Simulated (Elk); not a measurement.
# SrMn2P2: which magnetic order is lowest, part 3 of 3

Wanted: the moments of SrMn2P2 and the energy of each order that was tried.

Elk 11.2.3 (patched build); PBE; all-electron APW+lo, Dirac cores, scalar-relativistic bands.

So far, largest spin moment in the muffin-tin sphere (μB): step 2 (order 1, typed as ferro ++) 2.01; step 3 (run 2 (antiferro +-)) 2.58.

### 6. Spin–orbit coupling

Level of this step: PBE; all-electron APW+lo, Dirac cores, scalar-relativistic bands with second-variational spin-orbit coupling (Elk).

Orbital moments arise only with spin–orbit coupling, and measured moments hold them.

The run goes on from the saved lowest state, with the moments along the z axis of the cell.

Input file elk.in:

```
tasks
  1
  15

xctype
  20

rgkmax
  7.0

nempty
  8

swidth
  0.005512

reducebf
  0.5

epsengy
  1e-05

maxscl
  100

lmaxi
  3

spinpol
  .true.

spinorb
  .true.

cmagz
  .true.

sppath
  './'

avec
  7.27870795991 0.00000000000 0.00000000000
  -3.63935397995 6.30354600004 0.00000000000
  0.00000000000 0.00000000000 13.46571026337

atoms
  3
  'Sr.in'
  1
  0.0000000000 0.0000000000 0.0000000000   0.000000 0.000000 0.000000
  'Mn.in'
  2
  0.6666666700 0.3333333300 0.3877740000   0.000000 0.000000 -0.000175
  0.3333333300 0.6666666700 0.6122260000   0.000000 0.000000 0.000175
  'P.in'
  2
  0.6666666700 0.3333333300 0.7059410000   0.000000 0.000000 0.000000
  0.3333333300 0.6666666700 0.2940590000   0.000000 0.000000 0.000000

ngridk
  14 14 6
```

Started as:

```bash
> OMP_NUM_THREADS=4 elk
```

Numbers of over 12 decimals in the logs are rounded to 6 here.

The log of the run:

```text
Warning(gndstate): core states of species 3 leak from the muffin-tin :   0.8803728162E-03
Warning(chksvso): spin-orbit splittings by the second variation are low [figures from our tests cut]: local-orbitals by j (lorbdm 7 and 8, zora) mend levels alone
Warning(init1): few empty states an atom for a second variation :    8.000000000
 they are its basis, with spin, DFT+U, afieldc (12 by default), in Hartree-Fock and RDMFT; 30 and more for pressures

--- INFO.OUT ---
┌─────────────────────────┐
│ Elk code version 11.2.3 │
└─────────────────────────┘

All units are atomic (Hartree, Bohr, etc.)

┌──────────────────────────────────────────┐
│ Ground-state run resuming from STATE.OUT │
└──────────────────────────────────────────┘

Lattice vectors :
   7.278707960       0.000000000       0.000000000
  -3.639353980       6.303546000       0.000000000
   0.000000000       0.000000000       13.46571026

Species : 1 (Sr)
 parameters loaded from : Sr.in
 name : strontium
 nuclear charge    :   -38.00000000
 electronic charge :    38.00000000
 atomic mass :    159721.4892
 muffin-tin radius :    2.600000000
 number of radial points in muffin-tin :   1193
 inner part over the whole radius :   0.9909106339E-02
 number on inner part of muffin-tin    :    847
 approximate nuclear radius :   0.8067967193E-04
 number of mesh points to nuclear radius :    415
 atomic positions (lattice), magnetic fields (Cartesian) :
  1 :   0.00000000  0.00000000  0.00000000    0.00000000  0.00000000  0.00000000

Species : 2 (Mn)
 parameters loaded from : Mn.in
 name : manganese
 nuclear charge    :   -25.00000000
 electronic charge :    25.00000000
 atomic mass :    100145.9370
 muffin-tin radius :    2.209223289
 number of radial points in muffin-tin :    993
 inner part over the whole radius :   0.9885921301E-02
 number on inner part of muffin-tin    :    698
 approximate nuclear radius :   0.7074591925E-04
 number of mesh points to nuclear radius :    332
 atomic positions (lattice), magnetic fields (Cartesian) :
  1 :   0.66666667  0.33333333  0.38777400    0.00000000  0.00000000  0.00000000
  2 :   0.33333333  0.66666667  0.61222600    0.00000000  0.00000000  0.00000000

Species : 3 (P)
 parameters loaded from : P.in
 name : phosphorus
 nuclear charge    :   -15.00000000
 electronic charge :    15.00000000
 atomic mass :    56461.71230
 muffin-tin radius :    2.025121348
 number of radial points in muffin-tin :    793
 inner part over the whole radius :   0.9854957698E-02
 number on inner part of muffin-tin    :    552
 approximate nuclear radius :   0.6081821256E-04
 number of mesh points to nuclear radius :    250
 atomic positions (lattice), magnetic fields (Cartesian) :
  1 :   0.66666667  0.33333333  0.70594100    0.00000000  0.00000000  0.00000000
  2 :   0.33333333  0.66666667  0.29405900    0.00000000  0.00000000  0.00000000

Total number of atoms per unit cell :    5
Total muffin-tin volume :    233.5312778
 ratio of muffin-tin to unit cell volume :   0.3779867435

Spin treatment :
 spin-polarised
 spin-orbit coupling
 global magnetic field (Cartesian) :    0.000000000       0.000000000       0.000000000
 collinear magnetisation in z-direction

Number of Bravais lattice symmetries :   24
Number of crystal symmetries         :    6
Crystal has no inversion symmetry
Complex Hermitian eigensolver will be used

k-point grid :     14    14     6
k-point offset :    0.000000000       0.000000000       0.000000000
k-point set is reduced with full crystal symmetry group
Total number of k-points :      212

Muffin-tin radius times maximum |G+k| :    7.000000000
 using average radius
Maximum |G+k| for APW functions       :    3.162072684
Maximum (1/2)|G+k|²                   :    4.999351829
Maximum |G| for potential and density :    12.00000000
Constant for pseudocharge density :    8
 order of it for each species :   15  15  15
 order of it for pair densities of each species (exact exchange by exxq0 0: 15) :   13  10   7
Radial integration step length :    1

G-vector grid sizes :     28    28    54
Number of G-vectors :    17979

Maximum angular momentum used for
 APW functions            :    8
 outer part of muffin-tin :    6
 inner part of muffin-tin :    3

Number of empty states         :     40
Total number of valence states :    132
Total number of core states    :     68

Third-order local-orbitals added for an l without core states : T
Total number of local-orbitals :     64

Exchange-correlation functional :     20     0     0
 Perdew-Burke-Ernzerhof, Phys. Rev. Lett. 77, 3865 (1996)
 gradient requirement :    1
 generalised gradient approximation (GGA)

Smearing type :    3
 Fermi-Dirac
Smearing width :   0.5512000000E-02
Effective electronic temperature (K) :    1740.551937

Mixing type :    3
 Broyden mixing, J. Phys. A: Math. Gen. 17, L317 (1984)

Potential read in from STATE.OUT

┌──────────────────────────────┐
│ Self-consistent loop started │
└──────────────────────────────┘

[... earlier loops left out ...]

┌──────────────────┐
│ Loop number : 15 │
└──────────────────┘

Energies :
 Fermi                       :     0.278291
 sum of occupied eigenvalues :     -3593.6253538550
 electron kinetic            :      6308.4382513111
 core electron kinetic       :      6005.4381115268
 Coulomb                     :     -12233.445605146
 Coulomb potential           :     -9569.0242830995
 nuclear-nuclear             :     -836.49162167541
 electron-nuclear            :     -13244.489182693
 Hartree                     :      1847.5351992222
 Madelung                    :     -7448.9334635965
 xc potential                :     -332.77884630934
 xc effective B-field        :    -0.260476
 external B-field            :      0.000000
 exchange                    :     -251.07882487278
 correlation                 :     -5.376691
 electron entropic           :    -0.91954797459985E-02
 total energy                :     -6181.4720652287
 (external B-field energy excluded from total)

Density of states at Fermi energy :    92.65044374
 (states/Hartree/unit cell)

Estimated indirect band gap :   0.1548412581E-04
 from k-point 44 to k-point 100
Estimated direct band gap   :   0.7309675475E-02
 at k-point 109

Charges :
 core                        :    68.00000000
 valence                     :    50.00000000
 interstitial                :    9.016625007
 muffin-tins (core leakage)
  species : 1 (Sr)
   atom 1                    :    36.04608654     (  0.2854877064E-04)
  species : 2 (Mn)
   atom 1                    :    23.51951997     ( -0.2199033560E-06)
   atom 2                    :    23.51951997     ( -0.2199033560E-06)
  species : 3 (P)
   atom 1                    :    12.94912426     (  0.8803728162E-03)
   atom 2                    :    12.94912426     (  0.8803728162E-03)
 total in muffin-tins        :    108.9833750
 total calculated charge     :    117.9979271
 total charge                :    118.0000000
 error                       :   0.2072886464E-02

Moments :
 interstitial                :  -0.2415744905E-15
 muffin-tins
  species : 1 (Sr)
   atom 1                    :   0.1640010959E-21
  species : 2 (Mn)
   atom 1                    :    2.573960148
   atom 2                    :   -2.573960148
  species : 3 (P)
   atom 1                    :   0.2870764081E-01
   atom 2                    :  -0.2870764081E-01
 total in muffin-tins        :  -0.4440892099E-15
 total moment                :  -0.6856637003E-15

┌──────────────────────────────┐
│ Self-consistent loop stopped │
└──────────────────────────────┘

Warning : core states of species 3 leak from the muffin-tin :   0.8803728162E-03

Wrote STATE.OUT
```

The job ended after 21 min (4 threads of Arm Neoverse V1, shared host; peak memory 0.66 GiB; 84 min of CPU time).

Spin moment in the muffin-tin sphere by atom:

```
atom  spin moment in the muffin-tin sphere (μB)
 Sr1                                       0.00
 Mn2                                       2.57
 Mn3                                      -2.57
  P4                                       0.03
  P5                                      -0.03
```

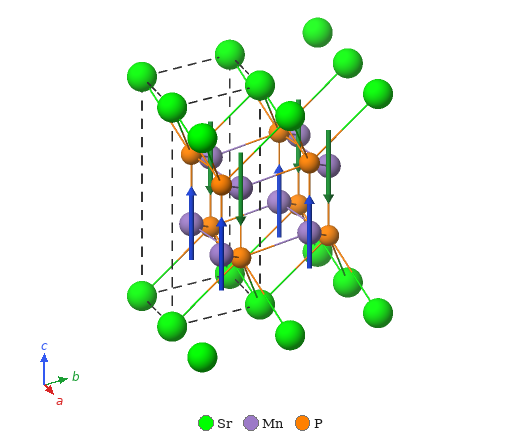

Spin moment in the muffin-tin sphere as arrows, the longest 2.57 μB. Up and down stand for the sign. Arrows give size and sign along the axis of quantisation, drawn up and down the page. The two directions have two colours. Bonds to atoms that aren't drawn are left out. 2×2×1 cells are drawn. Some periodic images of atoms are drawn too.

Read from the output:

```yaml
density_of_states_at_the_fermi_level: 3.405 states/eV/cell
moment_between_the_spheres: 0 μB
magnetization: 0 μB
final_state: antiferromagnetic
```

Orbital moment <L> in the sphere by atom:

```
atom  x (μB)  y (μB)   z (μB)    size
 Sr1  0.0000  0.0000   0.0000  0.0000
 Mn2  0.0000  0.0000   0.0172  0.0172
 Mn3  0.0000  0.0000  -0.0172  0.0172
  P4  0.0000  0.0000  -0.0004  0.0004
  P5  0.0000  0.0000   0.0004  0.0004
```

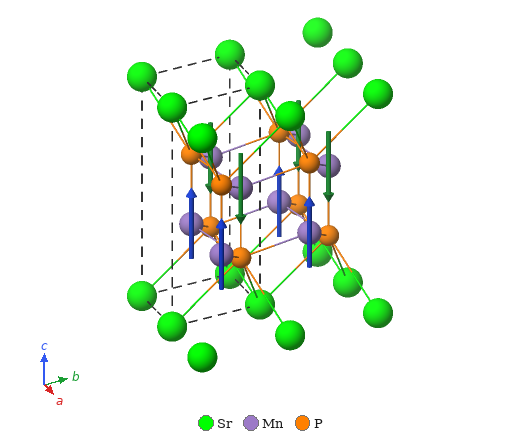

Orbital moment <L> in the sphere as arrows, the longest 0.0172 μB. The two directions have two colours. Bonds to atoms that aren't drawn are left out. 2×2×1 cells are drawn. Some periodic images of atoms are drawn too.

### 7. Summary of results

| Item | Value |
| --- | --- |
| lowest state found | antiferromagnetic (typed antiferro +-) |
| largest site moment | 2.58 μB |
| next state | ferromagnetic, 55.4 meV a seeded atom higher |
| energy gained by spin polarisation | 225 meV a seeded atom |
| with spin–orbit coupling: largest spin moment and its orbital moment | 2.57 and 0.0172 μB |

**Reading.** The lowest state found is antiferromagnetic, reached from the start antiferro +-, with moments up to 2.58 μB. The next state costs 55 meV a seeded atom. The orbital moment is almost quenched. Only 3 starts are shown; other collinear patterns, canted and longer-period orders are not.

[Logs and program files are shortened in this print: banners, set-up blocks, solver, clock and traceback lines can be left out without a mark of their own.]

[Logs are printed without paths, hosts, clocks, repeated set-up lines and the standing remarks that a program may print on its own settings, such as how far it seeks lower states.]

[Hosts, paths, dates, database ids (printed as entryN), source tags and the programs' standing remarks are cut or masked in the printed files.]

[Where a cell is said to come from a database of computed structures, the database is the Materials Project.]
